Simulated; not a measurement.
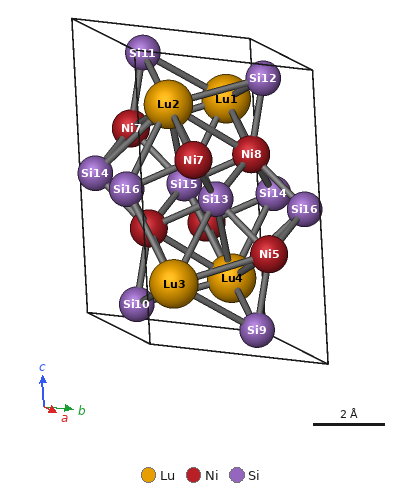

Figure 1. The structure (ball-and-stick view of the cell of the calculation, seen slightly off an axis; atoms are numbered from 1 in the order of the input). An atom can appear more than once, as a periodic image.

Single-point calculation, with input and output: LuNiSi2

LuNiSi2 (Cmcm, 16 atoms in the cell), computed with DFT, r2SCAN, plane waves, PAW, Ueff = 6 eV on Ni d, no spin polarisation.

The structure derives from a Materials Project entry. Figures and captions count atoms from 1; the log counts them from 0 in places.

Input file
```yaml
crystal:
  lattice:
    - [3.850647291, 0.0, -3.8641727491]
    - [3.850647291, 0.0, 3.8641727491]
    - [-1.9253236455, -8.175627848, 0.0]
  atoms:
    - { symbol: Lu, position: [0.0728131371, 0.8228131371, 0.7912525483] }
    - { symbol: Lu, position: [0.5728131371, 0.3228131371, 0.7912525483] }
    - { symbol: Lu, position: [0.9271868629, 0.1771868629, 0.2087474517] }
    - { symbol: Lu, position: [0.4271868629, 0.6771868629, 0.2087474517] }
    - { symbol: Ni, position: [0.9625670175, 0.7125670175, 0.3502680699] }
    - { symbol: Ni, position: [0.4625670175, 0.2125670175, 0.3502680699] }
    - { symbol: Ni, position: [0.0374329825, 0.2874329825, 0.6497319301] }
    - { symbol: Ni, position: [0.5374329825, 0.7874329825, 0.6497319301] }
    - { symbol: Si, position: [0.8950777962, 0.6450777962, 0.0803111847] }
    - { symbol: Si, position: [0.3950777962, 0.1450777962, 0.0803111847] }
    - { symbol: Si, position: [0.1049222038, 0.3549222038, 0.9196888153] }
    - { symbol: Si, position: [0.6049222038, 0.8549222038, 0.9196888153] }
    - { symbol: Si, position: [0.7500964562, 0.5000964562, 0.5003858246] }
    - { symbol: Si, position: [0.2500964562, 9.64562e-05, 0.5003858246] }
    - { symbol: Si, position: [0.2499035438, 0.4999035438, 0.4996141754] }
    - { symbol: Si, position: [0.7499035438, 0.9999035438, 0.4996141754] }
basis:
  xc_grid: 2
kpoints:
  mp_grid: { grid: [4, 4, 3], shift: [0.5, 0.5, 0.5] }
hamiltonian:
  xc: r2scan
  hubbard: { sites: [{ species: Ni, l: d, u_eff: 6.0 }], double_counting: amf }
scf:
  occupations: { method: gaussian, width: 0.05 }
output:
  forces: true
  eigenvalues: true
  stress: true
```

Run on 8 threads of Arm Neoverse V2, 24 GiB of memory available, shared host.

Run as:
```bash
dft run input.yaml --threads 8 --pin off --max-ram 14336MiB --backend cpu --events-out ev --progress --plain --runs-dir out
```

What the program printed
```
Lu: projections on atomic orbitals take those of the free atom [Kr 4d10] 4f14 5s2 5p6 5d1 6s2, of charge +0.00 (hamiltonian.pseudopotentials.projection_atoms); the dataset's partial waves leave at most 5.1e-5 of an orbital's norm unspanned inside its sphere
Ni: projections on atomic orbitals take those of the free atom [Ne] 3s2 3p6 3d8 4s2, of charge +0.00 (hamiltonian.pseudopotentials.projection_atoms); the dataset's partial waves leave at most 1.6e-6 of an orbital's norm unspanned inside its sphere
Si: projections on atomic orbitals take those of the free atom [Ne] 3s2 3p2, of charge +0.00 (hamiltonian.pseudopotentials.projection_atoms); the dataset's partial waves leave at most 6.1e-8 of an orbital's norm unspanned inside its sphere
Engine: dft, aarch64-unknown-linux-gnu
Pseudopotentials: kind: paw
Pseudopotential: Lu, paw, valence charge 25, recommended cutoff 500 eV (meta_gga), Lu.paw
Pseudopotential: Ni, paw, valence charge 18, recommended cutoff 500 eV (meta_gga), Ni.paw
Pseudopotential: Si, paw, valence charge 4, recommended cutoff 500 eV (meta_gga), Si.paw
Functional definition: r2SCAN
  parameter k0 = 0.174
  parameter k1 = 0.065
  parameter a1 = 4.9479
  exchange = r2scan_x(k0 = k0, k1 = k1, a1 = a1)
  correlation = r2scan_c
Crystal: 16 atoms, lattice volume = 243.300 Å³
Basis set: ecut = 500 eV, 6137 PW (Γ), exchange–correlation on 80×80×128 points (8 copies of the dense FFT grid, shifted against one another)
Bands: 123, of which v1, the nominal top of the filled ones, is band 102 counted from 1 (101 counted from 0)
Symmetry: 8 space group operations
Space group: Cmcm (ITA 63), of the structure as read, at distance tolerance 6.2e-5 Å
k-points: 16 of 48
Non-local potential: Lu, projectors of the file, l = 0: 3, l = 1: 2, l = 2: 2, l = 3: 3
Non-local potential: Ni, projectors of the file, l = 0: 3, l = 1: 2, l = 2: 3, l = 3: 1
Non-local potential: Si, projectors of the file, l = 0: 2, l = 1: 2, l = 2: 2
PAW form: soft (Blöchl's): semilocal exchange-correlation on the pseudo side does not see the compensation charge
PAW frozen core: Lu, regenerated for the run's functional (the file was generated under x = pbe(κ = 0.804, μ = 0.2195149727645171), c = pbe(β = 0.06672455060314922))
PAW frozen core: Ni, regenerated for the run's functional (the file was generated under x = pbe(κ = 0.804, μ = 0.2195149727645171), c = pbe(β = 0.06672455060314922))
PAW frozen core: Si, regenerated for the run's functional (the file was generated under x = pbe(κ = 0.804, μ = 0.2195149727645171), c = pbe(β = 0.06672455060314922))
PAW one-centre angular grid: Lu, 974 points (default); XC on 160 Gauss nodes
PAW one-centre angular grid: Ni, 590 points (default); XC on 160 Gauss nodes
PAW one-centre angular grid: Si, 302 points (default); XC on 160 Gauss nodes
Initial density: superposition of atomic densities (chi_scale 0.1, normalization cell, long waves of neutral atoms under a Hubbard term (reshape's long-wave potential 0.27 eV rms, cloud 3.11 Å wide))
Initial wavefunctions: pseudopotential atomic-orbital guess
Functional: x = r2scan, c = r2scan; τ floored in thin density (d = 2e-4 eV/Å³)
SCF iter   1: F=—  HF=-87483.096352 eV  |F-HF|=—  |Δ(HF+E_count)|=         —  Δρ=9.65e-2  dr2=2.65e1  dr2_τ=4.73e-1  ethr=3.10e-3  ⟨swp⟩=5.7  Hψ=8025  notcnv=0  defer=45
preconditioner: auto → Kerker (q_TF=auto, 2.649 Å⁻¹)  [metal: Δε(μ)=0.020 eV  Ē_g=11.646 eV  σ=0.050 eV  W_gap=0.22  n_scr=84 (ndim 8)  ℏωp=30.5 eV  f_vac=0.000  D(μ)=9.87/eV (n_scr^D=84)]
SCF iter   2: F=—  HF=-87485.503656 eV  |F-HF|=—  |Δ(HF+E_count)|=    2.41e0  Δρ=1.33e-1  dr2=3.04e1  dr2_τ=1.58e-1  ethr=3.10e-3  ⟨swp⟩=4.1  Hψ=4478  notcnv=0  defer=205
preconditioner: auto → Resta (q_TF=auto, 2.649 Å⁻¹)  ε∞=8.3  [insulator: Δε(μ)=0.082 eV  Ē_g=11.283 eV  σ=0.050 eV  W_gap=0.74  n_scr=84 (ndim 8)  ℏωp=30.5 eV  f_vac=0.000  D(μ)=2.28/eV (n_scr^D=10)  ε∞_Penn≈8.3]
SCF iter   3: F=—  HF=-87481.777923 eV  |F-HF|=—  |Δ(HF+E_count)|=    3.73e0  Δρ=4.34e-2  dr2=4.77e0  dr2_τ=3.18e-2  ethr=3.10e-3  ⟨swp⟩=3.1  Hψ=3939  notcnv=0  defer=220
SCF iter   4: F=—  HF=-87481.674774 eV  |F-HF|=—  |Δ(HF+E_count)|=   1.03e-1  Δρ=1.17e-2  dr2=2.55e-1  dr2_τ=1.87e-2  ethr=2.34e-3  ⟨swp⟩=3.3  Hψ=3507  notcnv=0  defer=214
SCF iter   5: F=—  HF=-87481.659282 eV  |F-HF|=—  |Δ(HF+E_count)|=   1.55e-2  Δρ=1.30e-2  dr2=2.71e-1  dr2_τ=1.06e-2  ethr=1.25e-4  ⟨swp⟩=4.0  Hψ=4577  notcnv=0  defer=214
SCF iter   6: F=—  HF=-87481.610603 eV  |F-HF|=—  |Δ(HF+E_count)|=   4.87e-2  Δρ=8.12e-3  dr2=1.06e-1  dr2_τ=9.35e-4  ethr=1.25e-4  ⟨swp⟩=2.6  Hψ=3347  notcnv=0  defer=217
SCF iter   7: F=—  HF=-87481.610061 eV  |F-HF|=—  |Δ(HF+E_count)|=   5.42e-4  Δρ=1.72e-3  dr2=6.25e-3  dr2_τ=3.35e-4  ethr=5.22e-5  ⟨swp⟩=2.0  Hψ=2889  notcnv=0  defer=217
SCF iter   8: F=—  HF=-87481.610448 eV  |F-HF|=—  |Δ(HF+E_count)|=   3.88e-4  Δρ=6.69e-4  dr2=1.00e-3  dr2_τ=1.46e-5  ethr=3.06e-6  ⟨swp⟩=2.1  Hψ=2508  notcnv=0  defer=217
SCF iter   9: F=—  HF=-87481.610609 eV  |F-HF|=—  |Δ(HF+E_count)|=   1.60e-4  Δρ=3.15e-4  dr2=1.89e-4  dr2_τ=1.49e-6  ethr=4.90e-7  ⟨swp⟩=2.0  Hψ=3268  notcnv=0  defer=217
SCF iter  10: F=—  HF=-87481.610619 eV  |F-HF|=—  |Δ(HF+E_count)|=   1.06e-5  Δρ=5.54e-5  dr2=8.06e-6  dr2_τ=6.25e-7  ethr=9.26e-8  ⟨swp⟩=2.0  Hψ=2909  notcnv=0  defer=217
SCF iter  11: F=—  HF=-87481.610610 eV  |F-HF|=—  |Δ(HF+E_count)|=   9.02e-6  Δρ=2.32e-5  dr2=1.52e-6  dr2_τ=1.31e-7  ethr=3.95e-9  ⟨swp⟩=2.0  Hψ=3131  notcnv=0  defer=217
SCF iter  12: F=—  HF=-87481.610611 eV  |F-HF|=—  |Δ(HF+E_count)|=   6.87e-7  Δρ=3.66e-5  dr2=2.34e-6  dr2_τ=3.55e-8  ethr=7.44e-10  ⟨swp⟩=2.0  Hψ=3133  notcnv=0  defer=217
SCF iter  13: F=—  HF=-87481.610611 eV  |F-HF|=—  |Δ(HF+E_count)|=   6.46e-8  Δρ=1.06e-5  dr2=2.10e-7  dr2_τ=3.17e-9  ethr=7.44e-10  ⟨swp⟩=2.0  Hψ=2636  notcnv=0  defer=217
SCF iter  14: F=-87481.610611 eV  HF=-87481.610611 eV  |F-HF|=5.12e-9  |Δ(HF+E_count)|=   1.86e-9  Δρ=1.57e-6  dr2=5.69e-9  dr2_τ=3.82e-10  ethr=4.90e-11  ⟨swp⟩=13.6  Hψ=12730  notcnv=0
SCF 1 converged in 14 iterations: F = -87481.610611 eV  dr2 = 5.69e-9
  greatest PAW one-centre occupation: 1.001 electrons in one spin orbital (limit 2), on the Ni atom at site 7 (counted from 0), in its partial waves of l = 1
```

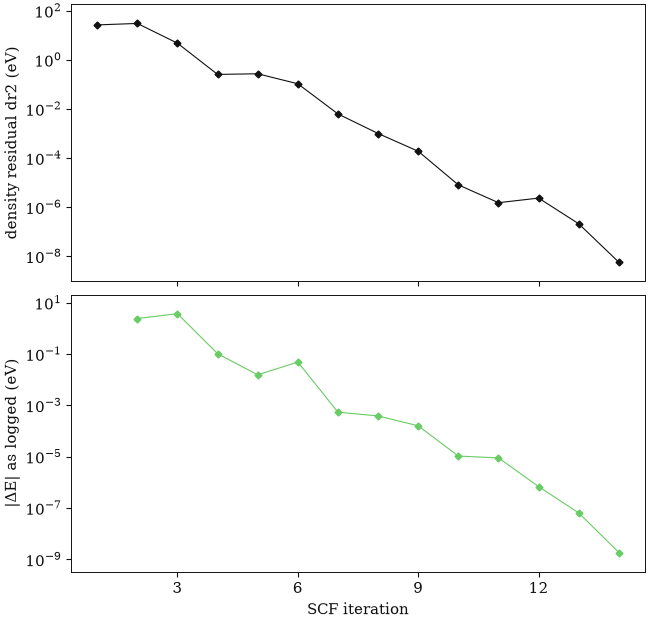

Figure 2. Convergence of the self-consistent field: density residual dr2 and size of the energy change against the SCF iteration. The residual falls almost steadily, with no more than small rises.

```
SCF converged after 14 iterations
Free energy (F): -87481.610611 eV
Harris-Foulkes:  -87481.610611 eV  (|F-HF|=5.12e-9)
Internal energy: -87481.603818 eV  (E = F + TS)
E sigma→0 (E₀):  -87481.607215 eV
Entropy (-TS):   -0.006792 eV (-0.425 meV/atom)
Fermi energy:    14.990993 eV
--- Per-component energies (eV) ---
  E_band       = -1152.478069
  E_kinetic    = 3177.446966
  E_local      = -46255.859864  (includes V_loc(G=0)·N_el)
  E_nonlocal   = 5017.156377
  E_hartree    = 19831.410353
  E_xc         = -1609.239398
  E_vxc        = -2072.829517  (∫ρ·V_xc dr)
  E_hubbard    = -0.076065  (on-site DFT+U / exact-exchange correction)
  E_vhub       = -0.152131  (the Hubbard potential's part of the band-sum identity)
  E_paw        = -40259.378798  (= ΣΔE_a)
  E_vpaw       = -798.897728  (= ΣTr[D̂ρ^β])
  E_aug_tail   = 0.001050  (compensation charges beyond the density's cutoff)
  E_vtau       = 117.842541  (kinetic-family band-sum trace: ∫τ·v_τ [+ j·A + Jᵃ·Aᵃ] dr)
  E_ewald      = -27383.962793
  E_core_change = 0.898354  (= ΣΔE_core)
  E_smearing   = -0.006792  (= −TS)
  E_closure    = -0.000000  (closes the sum)
  Σ components = -87481.610611   (vs F -87481.610611, Δ=0.00e0)
DFT+U double counting: amf (around mean field; hamiltonian.hubbard.double_counting)
--- Forces (eV/Å), atoms counted from 1 ---
  atom   1  Lu    -0.00050418     0.04505280     0.00000000
  atom   2  Lu    -0.00050418     0.04505280     0.00000000
  atom   3  Lu     0.00050418    -0.04505280    -0.00000000
  atom   4  Lu     0.00050418    -0.04505280    -0.00000000
  atom   5  Ni    -0.01674849    -0.00965211    -0.00000000
  atom   6  Ni    -0.01674849    -0.00965211    -0.00000000
  atom   7  Ni     0.01674849     0.00965211     0.00000000
  atom   8  Ni     0.01674849     0.00965211     0.00000000
  atom   9  Si     0.00221658     0.02352594    -0.00000000
  atom  10  Si     0.00221658     0.02352594    -0.00000000
  atom  11  Si    -0.00221658    -0.02352594     0.00000000
  atom  12  Si    -0.00221658    -0.02352594     0.00000000
  atom  13  Si     0.03178157     0.01285016    -0.00000000
  atom  14  Si     0.03178157     0.01285016    -0.00000000
  atom  15  Si    -0.03178157    -0.01285016     0.00000000
  atom  16  Si    -0.03178157    -0.01285016     0.00000000
  max |Σ_I F_I| component: 9.11e-18 eV/Å
--- Stress (GPa, compression-positive) ---
        2.846529      -0.016292      -0.000000
       -0.016292       2.226817      -0.000000
       -0.000000      -0.000000       1.374571
  P = ⅓ Tr σ = 2.1493 GPa (21.493 kbar)
--- Band table (eV; the first three rows and the last of 16) ---
  k-point 0: bands = ["-92.3891", "-92.3891", "-92.3891", "-92.3891", "-51.3492", "-51.3486", "-51.3486", "-51.3483", "-51.3070", "-51.3070", "-51.3067", "-51.3062", "-51.2902", "-51.2902", "-51.2901", "-51.2897", "-42.7099", "-42.7080", "-42.7052", "-42.7052", "-12.8925", "-12.8422", "-12.8422", "-12.8247", "-12.8184", "-12.8184", "-12.7768", "-12.7768", "-12.7610", "-12.7496", "-12.7006", "-12.6857", "2.3017", "3.4504", "5.6323", "5.6323", "6.0637", "6.0637", "7.1407", "8.5072", "8.5072", "8.5888", "9.3840", "9.8582", "10.0008", "10.0445", "10.0453", "10.0519", "10.0519", "10.0623", "10.0727", "10.0784", "10.0810", "10.0810", "10.0856", "10.0857", "10.0905", "10.0921", "10.0921", "10.0952", "10.1033", "10.1033", "10.1115", "10.1121", "10.1121", "10.1161", "10.1184", "10.1184", "10.1242", "10.1242", "10.1504", "10.2504", "10.3616", "10.3616", "10.4487", "11.1310", "11.3623", "11.4852", "11.4852", "11.6584", "11.6839", "11.6839", "11.7208", "11.8269", "12.2763", "12.2903", "12.3034", "12.3034", "12.3876", "12.3876", "12.4070", "12.5403", "12.6631", "12.6631", "13.0742", "13.0742", "13.1830", "13.1830", "13.3889", "13.8776", "14.1904", "14.7633", "15.4616", "16.1478", "16.5157", "16.7246", "16.9562", "17.4217", "17.4217", "17.6213", "17.8402", "18.6185", "18.6293", "18.6293", "18.9010", "19.0876", "19.6799", "19.7358", "19.7358", "19.9212", "19.9990", "20.1383", "20.1383"]
  k-point 1: bands = ["-92.3891", "-92.3891", "-92.3891", "-92.3891", "-51.3492", "-51.3486", "-51.3486", "-51.3483", "-51.3070", "-51.3070", "-51.3067", "-51.3062", "-51.2902", "-51.2902", "-51.2901", "-51.2897", "-42.7099", "-42.7081", "-42.7052", "-42.7052", "-12.8895", "-12.8427", "-12.8427", "-12.8278", "-12.8184", "-12.8184", "-12.7764", "-12.7764", "-12.7611", "-12.7494", "-12.7004", "-12.6858", "2.4456", "3.1955", "5.6571", "5.6571", "6.0493", "6.0493", "7.7529", "8.3937", "8.3937", "8.5430", "8.8059", "9.8661", "10.0004", "10.0418", "10.0443", "10.0623", "10.0623", "10.0660", "10.0708", "10.0793", "10.0808", "10.0808", "10.0829", "10.0829", "10.0832", "10.0929", "10.0971", "10.1001", "10.1036", "10.1049", "10.1049", "10.1113", "10.1157", "10.1157", "10.1181", "10.1181", "10.1198", "10.1289", "10.1289", "10.2737", "10.4003", "10.5837", "10.5837", "11.1471", "11.2279", "11.4222", "11.4222", "11.5218", "11.7192", "11.7192", "11.8250", "11.9420", "12.2279", "12.2760", "12.2760", "12.2815", "12.3008", "12.4246", "12.4246", "12.6272", "12.6411", "12.6411", "12.9475", "12.9475", "13.2303", "13.2303", "13.5918", "13.7331", "14.2027", "15.5406", "15.6959", "15.9321", "16.1217", "16.6923", "17.1835", "17.3372", "17.3372", "17.4645", "17.6759", "18.5149", "18.5149", "18.6051", "18.9116", "19.4583", "19.4584", "19.6304", "19.6809", "19.7463", "19.9664", "20.2533", "20.2533"]
  k-point 2: bands = ["-92.3891", "-92.3891", "-92.3891", "-92.3891", "-51.3492", "-51.3486", "-51.3486", "-51.3483", "-51.3070", "-51.3070", "-51.3067", "-51.3062", "-51.2902", "-51.2902", "-51.2901", "-51.2897", "-42.7099", "-42.7080", "-42.7052", "-42.7052", "-12.8942", "-12.8427", "-12.8427", "-12.8229", "-12.8184", "-12.8184", "-12.7763", "-12.7763", "-12.7608", "-12.7497", "-12.7007", "-12.6856", "2.2351", "3.5953", "5.6613", "5.6613", "6.0469", "6.0469", "6.8731", "8.3765", "8.3765", "8.5937", "9.6203", "9.8533", "10.0019", "10.0391", "10.0477", "10.0598", "10.0641", "10.0641", "10.0746", "10.0789", "10.0790", "10.0790", "10.0800", "10.0828", "10.0828", "10.0863", "10.0896", "10.0941", "10.1050", "10.1050", "10.1161", "10.1161", "10.1174", "10.1176", "10.1185", "10.1185", "10.1290", "10.1290", "10.1643", "10.2355", "10.5426", "10.6232", "10.6232", "11.0863", "11.4085", "11.4085", "11.4522", "11.6509", "11.7247", "11.7247", "11.7878", "11.8287", "12.2190", "12.2786", "12.2786", "12.2902", "12.3878", "12.4281", "12.4281", "12.6367", "12.6367", "12.6733", "12.9216", "12.9216", "13.1661", "13.2393", "13.2393", "13.9574", "14.1665", "14.3710", "15.4030", "16.1931", "16.7219", "16.8415", "16.8839", "17.3129", "17.3129", "17.6727", "17.8635", "18.3908", "18.5663", "18.5663", "18.6846", "18.8845", "19.3346", "19.3346", "20.0579", "20.2174", "20.2394", "20.2761", "20.2761"]
  k-point 15: bands = ["-92.3891", "-92.3891", "-92.3891", "-92.3891", "-51.3489", "-51.3487", "-51.3486", "-51.3485", "-51.3070", "-51.3068", "-51.3065", "-51.3065", "-51.2904", "-51.2903", "-51.2899", "-51.2897", "-42.7077", "-42.7074", "-42.7070", "-42.7058", "-12.8713", "-12.8665", "-12.8585", "-12.8455", "-12.8409", "-12.8143", "-12.7791", "-12.7764", "-12.7321", "-12.7281", "-12.7044", "-12.6916", "3.6690", "4.1160", "4.4977", "4.8089", "4.8849", "5.8941", "6.7372", "8.5382", "9.1175", "9.4308", "9.8000", "9.9648", "9.9785", "9.9880", "10.0417", "10.0556", "10.0589", "10.0697", "10.0758", "10.0772", "10.0819", "10.0822", "10.0837", "10.0883", "10.0893", "10.0927", "10.0931", "10.0943", "10.0948", "10.0993", "10.1074", "10.1161", "10.1272", "10.1272", "10.1281", "10.1325", "10.1375", "10.1641", "10.1741", "10.3572", "10.5411", "10.5535", "10.5823", "10.8695", "10.9617", "11.0649", "11.1514", "11.2538", "11.2971", "11.4843", "11.5524", "12.0561", "12.1716", "12.2346", "12.2570", "12.3960", "12.5039", "12.5145", "12.5582", "12.6216", "12.7877", "13.1579", "13.3158", "13.3405", "13.7175", "13.7203", "13.9521", "14.3174", "14.5210", "14.9211", "15.1088", "16.2409", "16.6154", "16.7725", "16.8189", "16.9503", "17.1820", "17.3455", "17.7328", "17.9091", "18.3570", "18.5186", "18.7184", "18.7719", "18.9573", "19.0940", "19.2415", "19.4635", "19.7074", "19.8526", "20.0975"]
Occupation matrices written to [file]
```

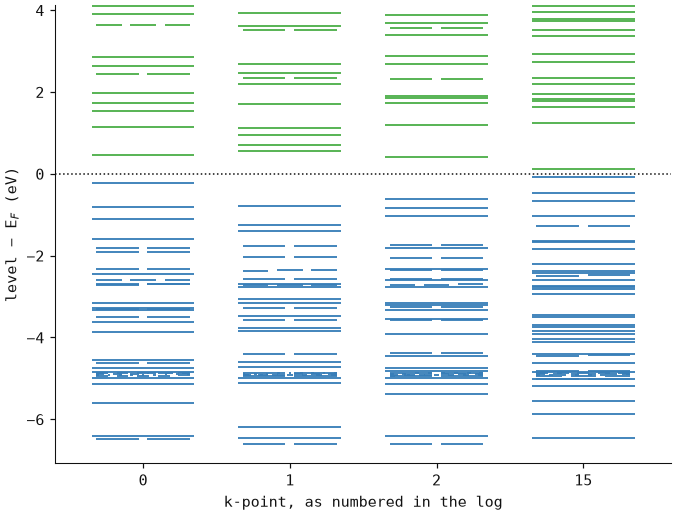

Figure 3. Kohn–Sham levels near the Fermi level (dotted) at the few k-points that the log prints; levels within 0.02 eV of each other stand side by side. The system is metallic on the full mesh.

Key numbers

```tsv
quantity	value
outcome	converged
space group (tolerance 0.01 Å)	Cmcm (63)
electrons treated	204
free energy	−87481.6106 eV
Fermi energy	14.991 eV
gap on the k-point mesh	none (metallic)
pressure	2.15 GPa
largest force (length of the vector)	0.045 eV/Å
wall time	13 s (CPU time 100 s)
peak memory	2.4 GiB
```

Notes

Settings chosen away from the usual ones: hamiltonian.xc set to r2scan (from pbesol); hamiltonian.hubbard set to {"sites": [{"species": "Ni", "l": "d", "u_eff": 6.0}], "double_counting": "amf"}; kpoints.mp_grid.shift set to [0.5, 0.5, 0.5] (from [0.5, 0.5, 0.0]); basis.ecutwfc removed. The run has no spin polarisation, so a magnetic state may lie lower.
